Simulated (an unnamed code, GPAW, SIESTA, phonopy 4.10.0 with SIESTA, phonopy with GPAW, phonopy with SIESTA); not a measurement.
# YB6 (Pm-3m): modes at Γ in several programs, part 2 of 2

Wanted: relaxed cell and Γ modes of YB6 (Pm-3m), from more than one program.

GPAW 26.7.0; DFT LDA, scalar-relativistic, plane waves, GPAW PAW setups (first level; the others are named where they enter).

So far. Step 2 (A first look): No gap opens on this mesh, so smearing is kept; the start stands at -6.3 GPa. Step 5 (Force constants by phonopy, GPAW LDA (own cell)): The lowest optical mode at Γ lies at 111 cm⁻¹.

The database entry behind the starting cell differs from later determinations by our own check (about 0.3 % long, ideal inner coordinate), so it need not match the best structure at ambient conditions.

## (6) The level's own cell, SIESTA LDA DZP

A level has its own equilibrium cell, which is sought here; levels that aren't relaxed below take the first one's cell. Strictly confined atomic orbitals (DZP) keep the basis small; forces then carry an error of the basis and a ripple from the real-space grid.

This step: DFT LDA, numerical atomic orbitals (DZP), PseudoDojo norm-conserving pseudopotentials converted to PSML (SIESTA 5.4.2).

Contents of relax.py:

```python
import os
import numpy as np
from ase.io import read, write
from ase.units import Rydberg
from ase.calculators.siesta import Siesta
from ase.calculators.siesta.parameters import Species
from ase.constraints import FixSymmetry
from ase.optimize import BFGS
from ase.filters import FrechetCellFilter

def calculator(label):
    return Siesta(label='siesta', directory=label, command='mpirun -n 4 siesta < PREFIX.fdf > PREFIX.out', xc='PW92', basis_set='DZP',
                  energy_shift=0.005 * Rydberg, mesh_cutoff=800 * Rydberg, spin='non-polarized', pseudo_path=os.path.abspath('pseudo'), symlink_pseudos=True,
                  species=[Species(symbol=e, basis_set='DZP', pseudopotential=e + '.psml') for e in ['Y', 'B']],
                  fdf_arguments={'kgrid.MonkhorstPack': ['10 0 0 0.0', '0 10 0 0.0', '0 0 10 0.0'], 'SCF.DM.Tolerance': 1e-6, 'MaxSCFIterations': 200, 'SCF.MustConverge': True,
                                 'ElectronicTemperature': '0.1 eV', 'SCF.Mixer.Weight': 0.2, 'SCF.Mixer.History': 8, 'Diag.ParallelOverK': True,
                                 'Grid.CellSampling': ['0.5 0.5 0.0', '0.5 0.0 0.5', '0.0 0.5 0.5']})

atoms = read('POSCAR')
atoms.set_constraint(FixSymmetry(atoms, symprec=1e-3))
atoms.calc = calculator('relax')
opt = BFGS(FrechetCellFilter(atoms), trajectory='relax.traj')
if not opt.run(fmax=0.002, steps=80):
    raise RuntimeError('relaxation not converged')
print('cell', atoms.cell.cellpar().round(4), 'volume per atom', round(atoms.get_volume() / len(atoms), 4))
```

Contents of POSCAR:

```
Y  B 
 1.0000000000000000
     4.0382572999999988    0.0000000000000000    0.0000000000000000
     0.0000000000000000    4.0382572999999988    0.0000000000000000
     0.0000000000000000    0.0000000000000000    4.0382572999999988
 Y   B  
   1   6
Direct
  0.0000000000000000  0.0000000000000000  0.0000000000000000
  0.1989531000000000  0.5000000000000000  0.5000000000000000
  0.5000000000000000  0.1989531000000000  0.5000000000000000
  0.8010469000000000  0.5000000000000000  0.5000000000000000
  0.5000000000000000  0.8010469000000000  0.5000000000000000
  0.5000000000000000  0.5000000000000000  0.1989531000000000
  0.5000000000000000  0.5000000000000000  0.8010469000000000
```

The run is started by

```
$ python relax.py
```

Output:

```text
[clock times left out]
Step          Energy          fmax
BFGS:    0    -1595.936420        0.233717
BFGS:    1    -1595.940322        0.204243
BFGS:    2    -1595.942840        0.181714
BFGS:    3    -1595.954062        0.085926
BFGS:    4    -1595.954406        0.022733
BFGS:    5    -1595.954423        0.001021
cell [ 4.0666  4.0666  4.0666 90.     90.     90.    ] volume per atom 9.6073
```

The steps of the relaxation:

```
step  energy less that of the first step (eV)  largest force (eV/Å)  volume (Å³)
   1                                   0.0000                0.2325        65.85
   2                                  -0.0039                0.0603        65.95
   3                                  -0.0064                0.0905        66.08
   4                                  -0.0176                0.0854        67.14
   5                                  -0.0180                0.0226        67.25
   6                                  -0.0180                0.0010        67.25
```

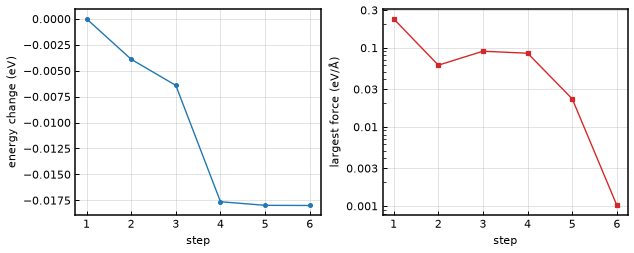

Energy and largest force along the relaxation.

```
conventional cell, symmetrised  before  after  change
                         a (Å)   4.038  4.067  +0.7 %
                         b (Å)   4.038  4.067  +0.7 %
                         c (Å)   4.038  4.067  +0.7 %
              volume (Å³/atom)    9.41   9.61  +2.1 %
```

Final coordinates:

```cif
data_structure
_symmetry_space_group_name_H-M 'P 1'
_symmetry_Int_Tables_number 1
_cell_length_a 4.0666
_cell_length_b 4.0666
_cell_length_c 4.0666
_cell_angle_alpha 90.000
_cell_angle_beta 90.000
_cell_angle_gamma 90.000
_cell_volume 67.25
loop_
_atom_site_label
_atom_site_type_symbol
_atom_site_fract_x
_atom_site_fract_y
_atom_site_fract_z
_atom_site_occupancy
Y1 Y 0.00000 0.00000 0.00000 1
B2 B 0.19857 0.50000 0.50000 1
B3 B 0.50000 0.19857 0.50000 1
B4 B 0.80143 0.50000 0.50000 1
B5 B 0.50000 0.80143 0.50000 1
B6 B 0.50000 0.50000 0.19857 1
B7 B 0.50000 0.50000 0.80143 1
```

Numbers from this step:

```yaml
volume_per_atom: 9.607 Å³
```

Its volume is 2.1 % above that of the first level.

## (7) Displaced cells, SIESTA LDA DZP (own cell)

Contents of forces.py:

```python
import os
import numpy as np
from ase.io import read, write
from ase.units import Rydberg
from ase.calculators.siesta import Siesta
from ase.calculators.siesta.parameters import Species
from glob import glob

def calculator(label):
    return Siesta(label='siesta', directory=label, command='mpirun -n 4 siesta < PREFIX.fdf > PREFIX.out', xc='PW92', basis_set='DZP',
                  energy_shift=0.005 * Rydberg, mesh_cutoff=800 * Rydberg, spin='non-polarized', pseudo_path=os.path.abspath('pseudo'), symlink_pseudos=True,
                  species=[Species(symbol=e, basis_set='DZP', pseudopotential=e + '.psml') for e in ['Y', 'B']],
                  fdf_arguments={'kgrid.MonkhorstPack': ['10 0 0 0.0', '0 10 0 0.0', '0 0 10 0.0'], 'SCF.DM.Tolerance': 1e-6, 'MaxSCFIterations': 200, 'SCF.MustConverge': True,
                                 'ElectronicTemperature': '0.1 eV', 'SCF.Mixer.Weight': 0.2, 'SCF.Mixer.History': 8, 'Diag.ParallelOverK': True,
                                 'Grid.CellSampling': ['0.5 0.5 0.0', '0.5 0.0 0.5', '0.0 0.5 0.5']})

forces = []
for name in sorted(glob('POSCAR-*')):
    atoms = read(name, format='vasp')
    atoms.calc = calculator(name.replace('POSCAR', 'disp'))
    forces.append(atoms.get_forces())
    print(name, 'energy', round(atoms.get_potential_energy(), 6), 'eV  largest force', round(float(abs(forces[-1]).max()), 5), 'eV/A', flush=True)
np.save('forces.npy', np.array(forces))
```

Contents of POSCAR:

```
Y  B 
 1.0000000000000000
     4.0666174000000010    0.0000000000000000    0.0000000000000000
     0.0000000000000000    4.0666174000000010    0.0000000000000000
     0.0000000000000000    0.0000000000000000    4.0666174000000010
 Y   B  
   1   6
Direct
  0.0000000000000000  0.0000000000000000  0.0000000000000000
  0.1985663000000000  0.5000000000000000  0.5000000000000000
  0.5000000000000000  0.1985663000000000  0.5000000000000000
  0.8014337000000000  0.5000000000000000  0.5000000000000000
  0.5000000000000000  0.8014337000000000  0.5000000000000000
  0.5000000000000000  0.5000000000000000  0.1985663000000000
  0.5000000000000000  0.5000000000000000  0.8014337000000000
```

Contents of displace.py:

```python
import phonopy
from phonopy.interface.calculator import read_crystal_structure, write_supercells_with_displacements

cell, info = read_crystal_structure('POSCAR', interface_mode='vasp')
ph = phonopy.Phonopy(cell, supercell_matrix=[1, 1, 1], primitive_matrix='P')
ph.generate_displacements(distance=0.02)
write_supercells_with_displacements('vasp', ph.supercell, ph.supercells_with_displacements)
ph.save('phonopy_disp.yaml')
print(len(ph.supercells_with_displacements), 'displaced supercells of', len(ph.supercell), 'atoms')
```

The run is started by

```
$ python displace.py
$ python forces.py
```

Output:

```text
POSCAR-001 energy -1595.927199 eV  largest force 0.00868 eV/A
POSCAR-002 energy -1595.92138 eV  largest force 0.64258 eV/A
POSCAR-003 energy -1595.921429 eV  largest force 0.64154 eV/A
```

Numbers from this step:

```
net force left over, by displaced cell : 3.00e-5, 1.00e-5, 0 eV/Å
```

The largest force components lie between 0.0087 and 0.64 eV/Å.

## (8) Force constants by phonopy, SIESTA LDA DZP (own cell)

Contents of phonons.py:

```python
import numpy as np
import phonopy

ph = phonopy.load('phonopy_disp.yaml', produce_fc=False, is_nac=False)
f = np.load('forces.npy')
ph.forces = f - f.mean(axis=1, keepdims=True)
ph.produce_force_constants()
ph.symmetrize_force_constants()
ph.run_qpoints([[0, 0, 0]])
print('THz', np.round(ph.qpoints.frequencies[0], 3))
ph.set_irreps([0, 0, 0], degeneracy_tolerance=0.05)
ph.show_irreps()
```

The run is started by

```
$ python phonons.py
```

Output:

```text
THz [-0.    -0.     0.     1.647  1.647  1.647 15.405 15.405 15.405 15.624
 15.624 15.624 22.182 22.182 22.182 27.323 27.323 27.323 37.669 37.669
 42.97 ]

-------------------------------
  Irreducible representations
-------------------------------
q-point: [0. 0. 0.]
Point group: m-3m
Point group at q-point: m-3m

Original rotation matrices:

     1         2         3         4         5         6
 --------  --------  --------  --------  --------  --------
  1  0  0  -1  0  0   0 -1  0   0  1  0  -1  0  0   1  0  0
  0  1  0   0 -1  0   1  0  0  -1  0  0   0 -1  0   0  1  0
  0  0  1   0  0 -1   0  0  1   0  0 -1   0  0  1   0  0 -1

     7         8         9        10        11        12
 --------  --------  --------  --------  --------  --------
  0  1  0   0 -1  0   1  0  0  -1  0  0   0 -1  0   0  1  0
 -1  0  0   1  0  0   0 -1  0   0  1  0  -1  0  0   1  0  0
  0  0  1   0  0 -1   0  0 -1   0  0  1   0  0 -1   0  0  1

    13        14        15        16        17        18
 --------  --------  --------  --------  --------  --------
 -1  0  0   1  0  0   0  1  0   0 -1  0   0  0  1   0  0 -1
  0  1  0   0 -1  0   1  0  0  -1  0  0   1  0  0  -1  0  0
  0  0 -1   0  0  1   0  0 -1   0  0  1   0  1  0   0 -1  0

    19        20        21        22        23        24
 --------  --------  --------  --------  --------  --------
  0  0  1   0  0 -1   0  0  1   0  0 -1   0  0  1   0  0 -1
  0 -1  0   0  1  0  -1  0  0   1  0  0   0  1  0   0 -1  0
  1  0  0  -1  0  0   0 -1  0   0  1  0  -1  0  0   1  0  0

    25        26        27        28        29        30
 --------  --------  --------  --------  --------  --------
  0  0 -1   0  0  1   0  0 -1   0  0  1   0  0 -1   0  0  1
  1  0  0  -1  0  0   0 -1  0   0  1  0  -1  0  0   1  0  0
  0 -1  0   0  1  0  -1  0  0   1  0  0   0  1  0   0 -1  0

    31        32        33        34        35        36
 --------  --------  --------  --------  --------  --------
  0  0 -1   0  0  1   0  1  0   0 -1  0   1  0  0  -1  0  0
[...]
37        38        39        40        41        42
 --------  --------  --------  --------  --------  --------
[...]
43        44        45        46        47        48
 --------  --------  --------  --------  --------  --------
[...]
Transformation matrix:

 1.000  0.000  0.000
 0.000  1.000  0.000
 0.000  0.000  1.000

Rotation matrices after transformation matrix:

     E         i        C4        S4       C4^2       sgh
 --------  --------  --------  --------  --------  --------
[...]
C4        S4       C4^2       sgh       C2        sgd
 --------  --------  --------  --------  --------  --------
[...]
C4^2       sgh       C2        sgd       C3        S6
 --------  --------  --------  --------  --------  --------
[...]
C2        sgd       C3        S6        C4        S4
 --------  --------  --------  --------  --------  --------
[...]
C3        S6        C2        sgd       C3        S6
 --------  --------  --------  --------  --------  --------
[...]
C4        S4        C3        S6        C4        S4
 --------  --------  --------  --------  --------  --------
[...]
0  1  0   0 -1  0   0  0  1   0  0 -1   0  0  1   0  0 -1
  1  0  0  -1  0  0   1  0  0  -1  0  0   0 -1  0   0  1  0

    C3        S6        C2        sgd       C3        S6
 --------  --------  --------  --------  --------  --------
  0 -1  0   0  1  0  -1  0  0   1  0  0   0 -1  0   0  1  0
  0  0  1   0  0 -1   0  0  1   0  0 -1   0  0 -1   0  0  1
 -1  0  0   1  0  0   0  1  0   0 -1  0   1  0  0  -1  0  0

    C2        sgd       C3        S6        C4        S4
 --------  --------  --------  --------  --------  --------
 -1  0  0   1  0  0   0  1  0   0 -1  0   1  0  0  -1  0  0
  0  0 -1   0  0  1   0  0 -1   0  0  1   0  0 -1   0  0  1
  0 -1  0   0  1  0  -1  0  0   1  0  0   0  1  0   0 -1  0

Character table:

  1 (  -0.000): T1u
    ( 3,   0.0) ( 3, 180.0) ( 1,   0.0) ( 1, 180.0) ( 1, 180.0) ( 1,   0.0)
    ( 1,   0.0) ( 1, 180.0) ( 1, 180.0) ( 1,   0.0) ( 1, 180.0) ( 1,   0.0)
    ( 1, 180.0) ( 1,   0.0) ( 1, 180.0) ( 1,   0.0) ( 0,   0.0) ( 0,   0.0)
    ( 1, 180.0) ( 1,   0.0) ( 0,   0.0) ( 0,   0.0) ( 1,   0.0) ( 1, 180.0)
    ( 0,   0.0) ( 0,   0.0) ( 1, 180.0) ( 1,   0.0) ( 0,   0.0) ( 0,   0.0)
    ( 1,   0.0) ( 1, 180.0) ( 0,   0.0) ( 0,   0.0) ( 1,   0.0) ( 1, 180.0)
    ( 0,   0.0) ( 0,   0.0) ( 1, 180.0) ( 1,   0.0) ( 0,   0.0) ( 0,   0.0)
    ( 1, 180.0) ( 1,   0.0) ( 0,   0.0) ( 0,   0.0) ( 1,   0.0) ( 1, 180.0)

  4 (   1.647): T1u
    ( 3,   0.0) ( 3, 180.0) ( 1,   0.0) ( 1, 180.0) ( 1, 180.0) ( 1,   0.0)
    ( 1,   0.0) ( 1, 180.0) ( 1, 180.0) ( 1,   0.0) ( 1, 180.0) ( 1,   0.0)
    ( 1, 180.0) ( 1,   0.0) ( 1, 180.0) ( 1,   0.0) ( 0,   0.0) ( 0,   0.0)
    ( 1, 180.0) ( 1,   0.0) ( 0,   0.0) ( 0,   0.0) ( 1,   0.0) ( 1, 180.0)
    ( 0,   0.0) ( 0,   0.0) ( 1, 180.0) ( 1,   0.0) ( 0,   0.0) ( 0,   0.0)
    ( 1,   0.0) ( 1, 180.0) ( 0,   0.0) ( 0,   0.0) ( 1,   0.0) ( 1, 180.0)
    ( 0,   0.0) ( 0,   0.0) ( 1, 180.0) ( 1,   0.0) ( 0,   0.0) ( 0,   0.0)
    ( 1, 180.0) ( 1,   0.0) ( 0,   0.0) ( 0,   0.0) ( 1,   0.0) ( 1, 180.0)

  7 (  15.405): T2u
[...]
10 (  15.624): T1g
[...]
13 (  22.182): T2g
[...]
16 (  27.323): T1u
[...]
19 (  37.669): Eg
[...]
21 (  42.970): A1g
    ( 1,   0.0) ( 1,   0.0) ( 1,   0.0) ( 1,   0.0) ( 1,   0.0) ( 1,   0.0)
    ( 1,   0.0) ( 1,   0.0) ( 1,   0.0) ( 1,   0.0) ( 1,   0.0) ( 1,   0.0)
    ( 1,   0.0) ( 1,   0.0) ( 1,   0.0) ( 1,   0.0) ( 1,   0.0) ( 1,   0.0)
    ( 1,   0.0) ( 1,   0.0) ( 1,   0.0) ( 1,   0.0) ( 1,   0.0) ( 1,   0.0)
    ( 1,   0.0) ( 1,   0.0) ( 1,   0.0) ( 1,   0.0) ( 1,   0.0) ( 1,   0.0)
    ( 1,   0.0) ( 1,   0.0) ( 1,   0.0) ( 1,   0.0) ( 1,   0.0) ( 1,   0.0)
    ( 1,   0.0) ( 1,   0.0) ( 1,   0.0) ( 1,   0.0) ( 1,   0.0) ( 1,   0.0)
    ( 1,   0.0) ( 1,   0.0) ( 1,   0.0) ( 1,   0.0) ( 1,   0.0) ( 1,   0.0)
```

Numbers from this step:

| Property | Result |
| --- | --- |
| highest optical zone-centre mode (no LO-TO term) | 1433 cm⁻¹ |
| lowest optical zone-centre mode | 54.93 cm⁻¹ |

No LO-TO term; unit eigenvectors of the mass-weighted matrix. Modes at Γ, with each element's share of the kinetic energy:

```
mode  frequency (cm⁻¹)  symmetry  Y %  B %
   1               0.0       T1u   58   42
   2               0.0       T1u   58   42
   3               0.0       T1u   58   42
   4              54.9       T1u   42   58
   5              54.9       T1u   42   58
   6              54.9       T1u   42   58
   7             513.9       T2u    0  100
   8             513.9       T2u    0  100
   9             513.9       T2u    0  100
  10             521.2       T1g    0  100
  11             521.2       T1g    0  100
  12             521.2       T1g    0  100
  13             739.9       T2g    0  100
  14             739.9       T2g    0  100
  15             739.9       T2g    0  100
  16             911.4       T1u    0  100
  17             911.4       T1u    0  100
  18             911.4       T1u    0  100
  19            1256.5        Eg    0  100
  20            1256.5        Eg    0  100
  21            1433.3       A1g    0  100
```

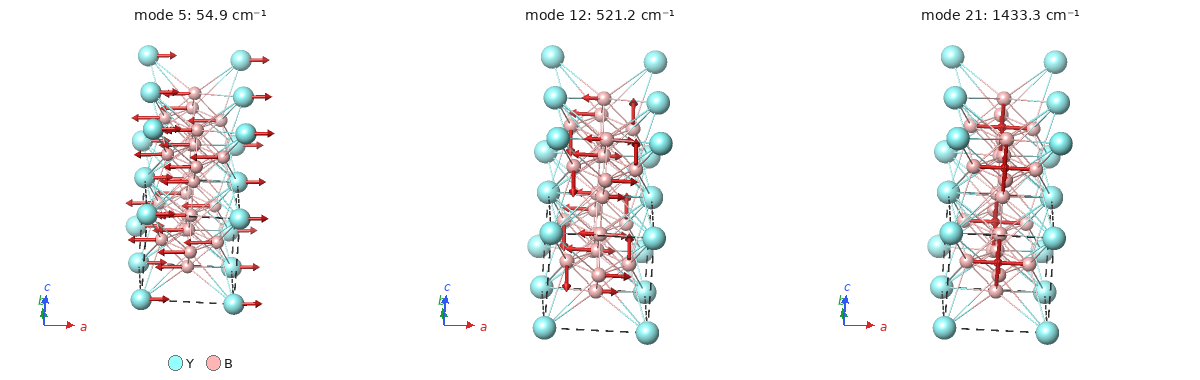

Displacement patterns of modes 5, 12 and 21 at Γ; arrows are exaggerated. 1×2×2 cells are drawn. Some periodic images of atoms are drawn too.

The highest optical mode goes from 1396 cm⁻¹ in the first level to 1433 cm⁻¹, in a cell 2.1 % larger.

## (9) Side by side: GPAW LDA 600 (own cell) and SIESTA LDA DZP (own cell)

Both runs label their modes, so like is set beside like.

Numbers from this step:

```yaml
root_mean_square_difference: 30.44 cm⁻¹
largest_difference: 55.9 cm⁻¹
```

The 12 of 18 modes that differ most. Frequencies side by side:

```
q (reciprocal lattice)  mode  GPAW LDA 600 (own cell) (cm⁻¹)  SIESTA LDA DZP (own cell) (cm⁻¹)
                 0 0 0     4                           110.8                              54.9
                 0 0 0     5                           110.8                              54.9
                 0 0 0     6                           110.8                              54.9
                 0 0 0     7                           533.9                             513.9
                 0 0 0     8                           533.9                             513.9
                 0 0 0     9                           533.9                             513.9
                 0 0 0    10                           555.9                             521.2
                 0 0 0    11                           555.9                             521.2
                 0 0 0    12                           555.9                             521.2
                 0 0 0    19                            1236                              1256
                 0 0 0    20                            1236                              1256
                 0 0 0    21                            1396                              1433
```

The largest difference on the solved modes is 55.9 cm⁻¹, 4.0 % of the first level's highest frequency, on a mode that goes from 111 to 55 cm⁻¹.

## (10) The ladder

Results are set side by side.

Optical modes at the zone centre, no LO-TO term. Levels:

```
                    level  volume (Å³/atom)  highest (cm⁻¹)  median (cm⁻¹)  lowest optical (cm⁻¹)  imaginary modes
  GPAW LDA 600 (own cell)             9.408            1396          648.3                  110.8                0
SIESTA LDA DZP (own cell)             9.607            1433          630.5                   54.9                0
```

The highest mode spans 1395.9 to 1433.3 cm⁻¹ over the rows.

## (11) What came out

```yaml
space_group_after_relaxation: Pm-3m
highest_and_lowest_optical_mode_gpaw_lda_600_own_cell: 1396 and 111 cm⁻¹
highest_and_lowest_optical_mode_siesta_lda_dzp_own_cell: 1433 and 55 cm⁻¹
highest_optical_zone_centre_mode_no_lo_to_term_first_level: 1396 cm⁻¹
```

**Reading.** With GPAW LDA the optical modes of YB6 at the zone centre run from 111 to 1396 cm⁻¹, so it is stable at Γ. Each in its own relaxed cell, SIESTA LDA DZP misses GPAW LDA 600 by 2.2 % of its highest frequency (root mean square). No row of the table has an imaginary mode at the zone centre; other wavevectors were not solved. These are harmonic frequencies at zero temperature: anharmonic shifts and linewidths and thermal expansion are left out. In a metal the frequencies hang on the k mesh and the smearing, most of all near Kohn anomalies. The runs are without spin polarisation, although the cell has an odd electron count or an open d or f shell, so a magnetic state was not tested. The electrons are smeared by 0.1 eV in the forces, which acts like an electron temperature; in a metal or semimetal, modes can move by several per cent with it and with the k mesh.

[Host names and launcher messages were left out of these logs when they were recorded.]

[Logs are printed without paths, hosts, clocks, repeated set-up lines and the standing remarks that a program may print on its own settings, such as how far it seeks lower states.]

[Hosts, paths, dates, database ids (printed as entryN), source tags and the programs' standing remarks are cut or masked in the printed files.]
